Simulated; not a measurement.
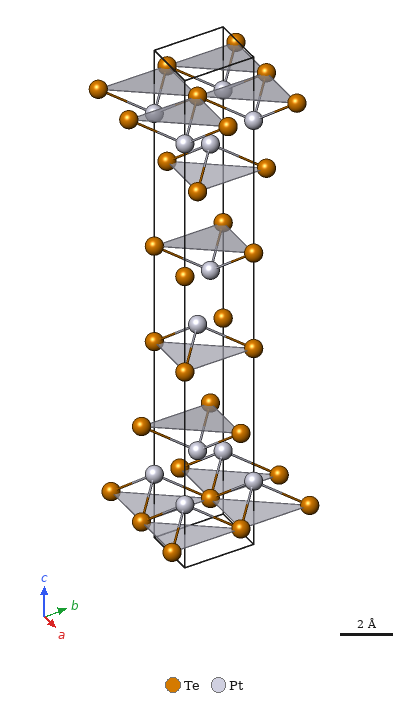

Figure 1. The structure as given in the input (polyhedral view of the cell 3 times as large as that of the calculation, set on its symmetry axes, seen slightly off an axis; polyhedra are completed across the faces of the cell). An atom can appear more than once, as a periodic image.

## Run report: PtTe, geometry relaxation (part 1 of 2)

- system: PtTe (R-3m, 4 atoms in the cell)
- method: DFT PBE, scalar-relativistic, plane waves, PAW, spin-polarised

The structure derives from an entry of the Crystallography Open Database.

### Input file
```yaml
crystal:
  lattice:
    - [1.9815662822, 1.1440578264, 6.6610310501]
    - [-1.9815662822, 1.1440578264, 6.6610310501]
    - [0.0, -2.2881156528, 6.6610310501]
  atoms:
    - { symbol: Te, position: [0.598, 0.598, 0.598] }
    - { symbol: Te, position: [0.402, 0.402, 0.402] }
    - { symbol: Pt, position: [0.8703333333, 0.8703333333, 0.8703333333], spin: 0.05 }
    - { symbol: Pt, position: [0.1296666667, 0.1296666667, 0.1296666667], spin: 0.05 }
basis:
  ecutwfc: 420
  ecutrho_ratio: 4
kpoints:
  mp_grid: { grid: [10, 10, 10] }
hamiltonian:
  xc: pbe
scf:
  occupations: { method: gaussian, width: 0.05 }
  lower_state_search: "off"
output:
  forces: true
  stress: true
  eigenvalues: true
  populations: true
magnetization:
  spin_polarized: true
relax:
  f_tol: 0.02
  max_steps: 40
  cell: { stress_tol: 0.2, fix: [volume] }
checkpoint:
  read: start.run
  write: ck
  compress: false
  write_wavefunctions: false
  write_every: 100000
```

Machine: 4 threads of Arm Neoverse V2, 24 GiB of memory available, shared host.

Launched with:
```bash
dft run input.yaml --threads 4 --pin off --max-ram 9216MiB --backend cpu --events-out ev --progress --plain --runs-dir out
```

### What the program printed
```
Warning: checkpoint.read: spin seed differs: saved 35faf9ac3621…, current bdc9b799d51d…; the loaded state replaces the seed-built initial guess (but the starting_ns of a DFT+U solve that opens without the state's occupation matrices), so the run may converge into the producing seed's basin, or, where the symmetry group that follows from this deck's starting moments and starting_ns does not hold the saved magnetisation, lose that magnetisation at its first build. Where atoms have moved since the state was saved, this difference can also decide whether moments are moved with them. A self-consistent run of this deck without the state starts from its starting moments and, under a DFT+U term, its starting_ns
basis.fft_grid_basis auto: the FFT boxes are laid along the combinations [[1, 0, -1], [0, 1, -1], [0, 0, 1]] of the cell's own vectors, 3.963, 3.963 and 7.043 Å long. The dense box has 27×27×48 points. Along the cell's own vectors, as sized, it would have 48×48×48, 3.16 times as many. Of the 12 symmetry operations that the crystal satisfies within crystal.symmetry.tolerance (time reversal apart; of a slab, those that keep its plane) the dense box along the cell's own vectors carries 12, and the one as laid loses 8 of those. basis.fft_grid_basis: typed keeps the cell's own vectors: state it where this run's energies or levels are differenced outside the engine with another run's, or held beside a run that keeps those vectors.
Engine: dft, aarch64-unknown-linux-gnu
Pseudopotentials: kind: paw
Pseudopotential: Te, paw, valence charge 16, recommended cutoff 420 eV (normal), Te.paw
Pseudopotential: Pt, paw, valence charge 18, recommended cutoff 420 eV (normal), Pt.paw
Functional definition: PBE
  parameter kappa = 0.804
  parameter beta = 0.06672455060314922
  exchange = pbe_x(kappa = kappa, mu = beta*pi^2/3)
  correlation = pbe_c(beta = beta)
Crystal: 4 atoms, lattice volume = 90.604 Å³
Basis set: ecut = 420 eV, 1775 PW (Γ), FFT grids on a1−a3, a2−a3, a3, exchange–correlation on 54×54×96 points (8 copies of the dense FFT grid, shifted against one another)
Bands: 41, of which v1, the nominal top of the filled ones, is band 34 counted from 1 (33 counted from 0)
Symmetry: 12 space group operations
Space group: R-3m (ITA 166), of the structure as read, at distance tolerance 4.5e-5 Å
Magnetic group: BNS 166.97 (UNI 1327), of the structure as read, at distance tolerance 4.5e-5 Å
k-points: 116 of 1000
Non-local potential: Te, projectors of the file, l = 0: 2, l = 1: 2, l = 2: 2, l = 3: 2
Non-local potential: Pt, projectors of the file, l = 0: 3, l = 1: 2, l = 2: 2, l = 3: 1
PAW form: soft (Blöchl's): semilocal exchange-correlation on the pseudo side does not see the compensation charge
PAW one-centre angular grid: Te, 590 points (default); XC on 64 Gauss nodes
PAW one-centre angular grid: Pt, 590 points (default); XC on 64 Gauss nodes
Initial density: read from a saved state, or passed on in memory by an earlier SCF of this step, an earlier step, the calling program or the single point that the run made first
Stability of the state it starts from, as read at its close in the collinear treatment: not read negative (Ritz values of 1 − χ₀K, real part plus size of imaginary part, from 0.95 to 1.0, by its mixing steps under the symmetry group of the SCF that read it); its run was given moments
Starting moments: Σ|m| = 0.1 μB on 2 of 4 sites; this step starts from the density that it was given
Initial wavefunctions: pseudopotential atomic-orbital guess
Functional: x = pbe(κ = 0.804, μ = 0.2195149727645171), c = pbe(β = 0.06672455060314922)
iter 1 solved again at ethr=1.69e-7 eV; its pass at ethr=3.10e-3 eV (dr2=1.15e-4 eV) is discarded
SCF iter   1: F=—  HF=-39007.228451 eV  |F-HF|=—  |Δ(HF+E_count)|=         —  Δρ=8.36e-7 (↑8.20e-7 ↓8.36e-7)  dr2=2.98e-9  dr2_m=4.71e-12  M=-0.000 μB ∫|m|=0.000 μB  β_m=0.30  ethr=1.69e-7  ⟨swp⟩=4.0  Hψ=62670  notcnv=0
eigensolver tolerance schedule: the retry pair's looser diagonalisation over-reported the residual by 38695.68 of it (diagonalisation noise at an unbounded share of the residual, at the tolerance the schedule requests for it); recorded, not acted on — ethr = c·dr2/N_el stays at c = 1.0e-1
preconditioner: auto → Kerker (q_TF=auto, 2.601 Å⁻¹)  [metal: Δε(μ)=0.033 eV  Ē_g=8.790 eV  σ=0.050 eV  W_gap=0.33  n_scr=28 (ndim 8)  ℏωp=22.1 eV  f_vac=0.017  D(μ)=1.60/eV (n_scr^D=2)]
spin=Collinear: Kerker preconditioning applied to the charge; magnetization (m = ρ↑ − ρ↓) channel mixes plain (no charge-response kernel on spin).
SCF iter   2: F=—  HF=-39007.228455 eV  |F-HF|=—  |Δ(HF+E_count)|=   3.06e-6  Δρ=6.80e-7 (↑6.71e-7 ↓6.80e-7)  dr2=2.08e-9  dr2_m=2.86e-12  M=-0.000 μB ∫|m|=0.000 μB  β_m=0.65  ethr=4.38e-12  ⟨swp⟩=7.4  Hψ=39408  notcnv=0
SCF iter   3: F=-39007.228455 eV  HF=-39007.228455 eV  |F-HF|=2.33e-10  |Δ(HF+E_count)|=  8.44e-10  Δρ=4.01e-7 (↑4.01e-7 ↓3.91e-7)  dr2=6.01e-10  dr2_m=5.05e-14  M=-0.000 μB ∫|m|=0.000 μB  ethr=3.06e-12  ⟨swp⟩=1.0  Hψ=23650  notcnv=0
WARN: the starting moments were not kept: the SCF closed with an absolute magnetisation of 2.7e-7 μB, where they sum to 0.1 μB in size (2 sites). That is at most 0.1 of that sum. Measured as dr2_m measures the in/out step, that magnetisation stands 6.7e-15 eV from none, at or under the dr2_threshold of 1.0e-7 eV: it is no larger than a step whose dr2_m would equal this threshold. The system may hold no moment; this SCF shows only that its start led to no more than that. This SCF took its magnetisation from a saved state (the deck's checkpoint.read, a session's seed or a resume), or from the single point or search that the run made first, and not from the starting moments. Where the run's atoms have moved since that state, how it is taken is a key of its own (checkpoint.density_extrapolation: follow_atoms, where typed, takes the whole of its magnetisation to them with its atoms, but for some exceptions; the density_extrapolation keyword of a session's seed is the same key). To be rid of a resumed run's state, run its deck in a fresh run directory. To be rid of the state of a single point that the run made first, give starting moments in the input or, where a deck that gives them still makes one, type scf.lower_state_search: off. To try another start, run it without that state.
SCF 1 converged in 3 iterations: F = -39007.228455 eV  dr2 = 6.01e-10
  greatest PAW one-centre occupation: 1.000 electrons in one spin orbital (limit 2), on the Pt atom at site 3 (counted from 0), in its partial waves of l = 0
relax step   1: F+E_penalty+E_count = -39007.22845452 eV  Δ(F+E_penalty+E_count) = +0.000e0 eV  max|allowed force component| = 3.630e-1 eV/Å  Δτ_max = 0.0000 Å  P = +5.029 GPa  Ω = 90.604 Å³  fix = [volume]  reactions: volume +5.029 GPa  (3 SCF iters, dr2 threshold 1.00e-7 eV, accepted)
Basis set: ecut = 420 eV, 1787 PW (Γ), FFT grids on a1−a3, a2−a3, a3, exchange–correlation on 54×54×96 points (8 copies of the dense FFT grid, shifted against one another)
Initial density: handed on by an earlier stage of this run
Initial wavefunctions: those handed on with the density
iter 1 solved again at ethr=7.60e-5 eV; its pass at ethr=3.10e-3 eV (dr2=5.17e-2 eV) is discarded
SCF iter   1: F=—  HF=-39007.127662 eV  |F-HF|=—  |Δ(HF+E_count)|=         —  Δρ=4.92e-3 (↑4.92e-3 ↓4.86e-3)  dr2=5.48e-2  dr2_m=1.89e-5  M=-0.000 μB ∫|m|=0.001 μB  β_m=0.30  ethr=7.60e-5  ⟨swp⟩=1.7  Hψ=47823  notcnv=0
preconditioner: auto → Kerker (q_TF=auto, 2.601 Å⁻¹)  [metal: Δε(μ)=0.013 eV  Ē_g=8.515 eV  σ=0.050 eV  W_gap=0.14  n_scr=28 (ndim 8)  ℏωp=22.1 eV  f_vac=0.006  D(μ)=2.77/eV (n_scr^D=22)]
spin=Collinear: Kerker preconditioning applied to the charge; magnetization (m = ρ↑ − ρ↓) channel mixes plain (no charge-response kernel on spin).
SCF iter   2: F=—  HF=-39007.124629 eV  |F-HF|=—  |Δ(HF+E_count)|=   3.03e-3  Δρ=3.65e-3 (↑3.65e-3 ↓3.60e-3)  dr2=3.00e-2  dr2_m=9.81e-6  M=-0.000 μB ∫|m|=0.001 μB  β_m=0.65  ethr=7.60e-5  ⟨swp⟩=1.1  Hψ=9540  notcnv=0
SCF iter   3: F=—  HF=-39007.121537 eV  |F-HF|=—  |Δ(HF+E_count)|=   3.09e-3  Δρ=3.83e-4 (↑3.83e-4 ↓3.82e-4)  dr2=7.64e-4  dr2_m=1.03e-8  M=-0.000 μB ∫|m|=0.000 μB  β_m=0.70  ethr=4.42e-5  ⟨swp⟩=2.0  Hψ=13942  notcnv=0
SCF iter   4: F=—  HF=-39007.121529 eV  |F-HF|=—  |Δ(HF+E_count)|=   8.61e-6  Δρ=1.86e-4 (↑1.86e-4 ↓1.84e-4)  dr2=1.74e-4  dr2_m=1.32e-8  M=-0.000 μB ∫|m|=0.000 μB  β_m=0.85  ethr=1.12e-6  ⟨swp⟩=2.0  Hψ=10890  notcnv=0
SCF iter   5: F=—  HF=-39007.121538 eV  |F-HF|=—  |Δ(HF+E_count)|=   9.09e-6  Δρ=5.19e-5 (↑5.19e-5 ↓5.19e-5)  dr2=1.71e-5  dr2_m=9.47e-11  M=0.000 μB ∫|m|=0.000 μB  β_m=0.92  ethr=2.56e-7  ⟨swp⟩=2.0  Hψ=13145  notcnv=0
SCF iter   6: F=—  HF=-39007.121540 eV  |F-HF|=—  |Δ(HF+E_count)|=   2.45e-6  Δρ=1.94e-5 (↑1.94e-5 ↓1.94e-5)  dr2=2.88e-6  dr2_m=1.16e-11  M=0.000 μB ∫|m|=0.000 μB  β_m=0.93  ethr=2.51e-8  ⟨swp⟩=2.6  Hψ=15309  notcnv=0
SCF iter   7: F=—  HF=-39007.121541 eV  |F-HF|=—  |Δ(HF+E_count)|=   1.36e-7  Δρ=7.10e-6 (↑7.09e-6 ↓7.10e-6)  dr2=4.15e-7  dr2_m=1.27e-12  M=0.000 μB ∫|m|=0.000 μB  β_m=0.97  ethr=4.24e-9  ⟨swp⟩=2.1  Hψ=13593  notcnv=0
SCF iter   8: F=-39007.121541 eV  HF=-39007.121541 eV  |F-HF|=1.78e-9  |Δ(HF+E_count)|=   2.59e-8  Δρ=2.59e-6 (↑2.59e-6 ↓2.59e-6)  dr2=4.37e-8  dr2_m=7.01e-14  M=0.000 μB ∫|m|=0.000 μB  ethr=5.88e-10  ⟨swp⟩=5.5  Hψ=33426  notcnv=0
the starting moments were not kept: the SCF closed with an absolute magnetisation of 3.4e-7 μB, where they sum to 0.1 μB in size (2 sites). That is at most 0.1 of that sum. Measured as dr2_m measures the in/out step, that magnetisation stands 4.8e-15 eV from none, at or under the dr2_threshold of 4.0e-7 eV: it is no larger than a step whose dr2_m would equal this threshold.
SCF 2 converged in 8 iterations: F = -39007.121541 eV  dr2 = 4.37e-8
relax step   2: F+E_penalty+E_count = -39007.12154059 eV  Δ(F+E_penalty+E_count) = +1.069e-1 eV  max|allowed force component| = 8.843e-1 eV/Å  Δτ_max = 0.1551 Å  P = -0.588 GPa  Ω = 90.604 Å³  energy of the carried Pulay correction = +8.926e-18 eV  fix = [volume]  (8 SCF iters, dr2 threshold 4.00e-7 eV, rejected (line search))
iter 1 solved again at ethr=4.27e-5 eV; its pass at ethr=3.10e-3 eV (dr2=2.90e-2 eV) is discarded
SCF iter   1: F=—  HF=-39007.244660 eV  |F-HF|=—  |Δ(HF+E_count)|=         —  Δρ=3.89e-3 (↑3.89e-3 ↓3.84e-3)  dr2=3.01e-2  dr2_m=1.25e-5  M=0.000 μB ∫|m|=0.001 μB  β_m=0.30  ethr=4.27e-5  ⟨swp⟩=1.7  Hψ=42313  notcnv=0
preconditioner: auto → Kerker (q_TF=auto, 2.601 Å⁻¹)  [metal: Δε(μ)=0.012 eV  Ē_g=8.702 eV  σ=0.050 eV  W_gap=0.14  n_scr=28 (ndim 8)  ℏωp=22.1 eV  f_vac=0.014  D(μ)=2.59/eV (n_scr^D=22)]
spin=Collinear: Kerker preconditioning applied to the charge; magnetization (m = ρ↑ − ρ↓) channel mixes plain (no charge-response kernel on spin).
SCF iter   2: F=—  HF=-39007.242948 eV  |F-HF|=—  |Δ(HF+E_count)|=   1.71e-3  Δρ=2.87e-3 (↑2.87e-3 ↓2.84e-3)  dr2=1.66e-2  dr2_m=6.48e-6  M=0.000 μB ∫|m|=0.001 μB  β_m=0.65  ethr=4.27e-5  ⟨swp⟩=1.0  Hψ=9512  notcnv=0
SCF iter   3: F=—  HF=-39007.241075 eV  |F-HF|=—  |Δ(HF+E_count)|=   1.87e-3  Δρ=2.71e-4 (↑2.71e-4 ↓2.70e-4)  dr2=3.72e-4  dr2_m=6.92e-9  M=0.000 μB ∫|m|=0.000 μB  β_m=0.70  ethr=2.45e-5  ⟨swp⟩=2.0  Hψ=12354  notcnv=0
SCF iter   4: F=—  HF=-39007.241081 eV  |F-HF|=—  |Δ(HF+E_count)|=   6.20e-6  Δρ=1.34e-4 (↑1.34e-4 ↓1.33e-4)  dr2=8.74e-5  dr2_m=7.55e-9  M=0.000 μB ∫|m|=0.000 μB  β_m=0.85  ethr=5.46e-7  ⟨swp⟩=2.1  Hψ=12070  notcnv=0
SCF iter   5: F=—  HF=-39007.241086 eV  |F-HF|=—  |Δ(HF+E_count)|=   4.85e-6  Δρ=3.43e-5 (↑3.43e-5 ↓3.42e-5)  dr2=8.80e-6  dr2_m=4.20e-11  M=0.000 μB ∫|m|=0.000 μB  β_m=0.92  ethr=1.28e-7  ⟨swp⟩=2.0  Hψ=13010  notcnv=0
SCF iter   6: F=—  HF=-39007.241077 eV  |F-HF|=—  |Δ(HF+E_count)|=   8.55e-6  Δρ=1.10e-5 (↑1.10e-5 ↓1.10e-5)  dr2=9.74e-7  dr2_m=4.96e-12  M=-0.000 μB ∫|m|=0.000 μB  β_m=0.96  ethr=1.29e-8  ⟨swp⟩=2.3  Hψ=12718  notcnv=0
SCF iter   7: F=—  HF=-39007.241076 eV  |F-HF|=—  |Δ(HF+E_count)|=   1.20e-6  Δρ=4.87e-6 (↑4.86e-6 ↓4.87e-6)  dr2=2.12e-7  dr2_m=3.38e-13  M=-0.000 μB ∫|m|=0.000 μB  β_m=0.98  ethr=1.43e-9  ⟨swp⟩=2.2  Hψ=13975  notcnv=0
SCF iter   8: F=—  HF=-39007.241076 eV  |F-HF|=—  |Δ(HF+E_count)|=  2.40e-10  Δρ=1.92e-6 (↑1.92e-6 ↓1.91e-6)  dr2=2.81e-8  dr2_m=1.42e-13  M=-0.000 μB ∫|m|=0.000 μB  β_m=0.99  ethr=3.12e-10  ⟨swp⟩=2.1  Hψ=13680  notcnv=0
SCF iter   9: F=—  HF=-39007.241076 eV  |F-HF|=—  |Δ(HF+E_count)|=   6.46e-9  Δρ=6.97e-7 (↑6.97e-7 ↓6.96e-7)  dr2=2.46e-9  dr2_m=2.98e-14  M=0.000 μB ∫|m|=0.000 μB  β_m=0.99  ethr=4.13e-11  ⟨swp⟩=2.0  Hψ=12692  notcnv=0
SCF iter  10: F=-39007.241076 eV  HF=-39007.241076 eV  |F-HF|=1.46e-10  |Δ(HF+E_count)|=   2.76e-9  Δρ=2.27e-7 (↑2.27e-7 ↓2.27e-7)  dr2=1.71e-10  dr2_m=1.08e-15  M=0.000 μB ∫|m|=0.000 μB  ethr=1.00e-12  ⟨swp⟩=4.4  Hψ=30054  notcnv=0
the starting moments were not kept: the SCF closed with an absolute magnetisation of 4.7e-8 μB, where they sum to 0.1 μB in size (2 sites). That is at most 0.1 of that sum. Measured as dr2_m measures the in/out step, that magnetisation stands 1.1e-16 eV from none, at or under the dr2_threshold of 6.4e-10 eV: it is no larger than a step whose dr2_m would equal this threshold.
SCF 3 converged in 10 iterations: F = -39007.241076 eV  dr2 = 1.71e-10
relax step   3: F+E_penalty+E_count = -39007.24107598 eV  Δ(F+E_penalty+E_count) = -1.262e-2 eV  max|allowed force component| = 8.486e-2 eV/Å  Δτ_max = 0.0392 Å  P = +3.245 GPa  Ω = 90.604 Å³  energy of the carried Pulay correction = +8.926e-18 eV  fix = [volume]  reactions: volume +3.245 GPa  (10 SCF iters, accepted)
iter 1 solved again at ethr=1.28e-7 eV; its pass at ethr=3.10e-3 eV (dr2=8.73e-5 eV) is discarded
SCF iter   1: F=—  HF=-39007.241685 eV  |F-HF|=—  |Δ(HF+E_count)|=         —  Δρ=2.57e-4 (↑2.57e-4 ↓2.54e-4)  dr2=7.01e-5  dr2_m=7.90e-8  M=0.000 μB ∫|m|=0.000 μB  β_m=0.30  ethr=1.28e-7  ⟨swp⟩=3.0  Hψ=47190  notcnv=0
preconditioner: auto → Kerker (q_TF=auto, 2.601 Å⁻¹)  [metal: Δε(μ)=0.009 eV  Ē_g=8.712 eV  σ=0.050 eV  W_gap=0.10  n_scr=28 (ndim 8)  ℏωp=22.1 eV  f_vac=0.014  D(μ)=2.59/eV (n_scr^D=22)]
spin=Collinear: Kerker preconditioning applied to the charge; magnetization (m = ρ↑ − ρ↓) channel mixes plain (no charge-response kernel on spin).
SCF iter   2: F=—  HF=-39007.241683 eV  |F-HF|=—  |Δ(HF+E_count)|=   2.08e-6  Δρ=1.88e-4 (↑1.88e-4 ↓1.86e-4)  dr2=4.04e-5  dr2_m=4.10e-8  M=0.000 μB ∫|m|=0.000 μB  β_m=0.65  ethr=1.03e-7  ⟨swp⟩=1.0  Hψ=9512  notcnv=0
SCF iter   3: F=—  HF=-39007.241681 eV  |F-HF|=—  |Δ(HF+E_count)|=   1.63e-6  Δρ=1.35e-5 (↑1.35e-5 ↓1.34e-5)  dr2=9.40e-7  dr2_m=7.26e-11  M=0.000 μB ∫|m|=0.000 μB  β_m=0.80  ethr=5.93e-8  ⟨swp⟩=2.0  Hψ=12418  notcnv=0
SCF iter   4: F=-39007.241681 eV  HF=-39007.241681 eV  |F-HF|=1.15e-7  |Δ(HF+E_count)|=   5.69e-8  Δρ=4.91e-6 (↑4.91e-6 ↓4.91e-6)  dr2=2.40e-7  dr2_m=5.96e-12  M=0.000 μB ∫|m|=0.000 μB  ethr=5.88e-10  ⟨swp⟩=5.7  Hψ=35860  notcnv=0
the starting moments were not kept: the SCF closed with an absolute magnetisation of 2.0e-6 μB, where they sum to 0.1 μB in size (2 sites). That is at most 0.1 of that sum. Measured as dr2_m measures the in/out step, that magnetisation stands 1.9e-13 eV from none, at or under the dr2_threshold of 4.0e-7 eV: it is no larger than a step whose dr2_m would equal this threshold.
SCF 4 converged in 4 iterations: F = -39007.241681 eV  dr2 = 2.40e-7
relax step   4: F+E_penalty+E_count = -39007.24168098 eV  Δ(F+E_penalty+E_count) = -6.050e-4 eV  max|allowed force component| = 5.185e-2 eV/Å  Δτ_max = 0.0041 Å  P = +3.349 GPa  Ω = 90.604 Å³  fix = [volume]  reactions: volume +3.349 GPa  (4 SCF iters, dr2 threshold 4.00e-7 eV, accepted)
iter 1 solved again at ethr=1.87e-7 eV; its pass at ethr=3.10e-3 eV (dr2=1.27e-4 eV) is discarded
```

The PBE fixed-volume relaxation behind this (4 atoms in its input) took 58 s on 4 threads of Arm Neoverse V2. The machine was shared, so the time is rough. The program was a development build.
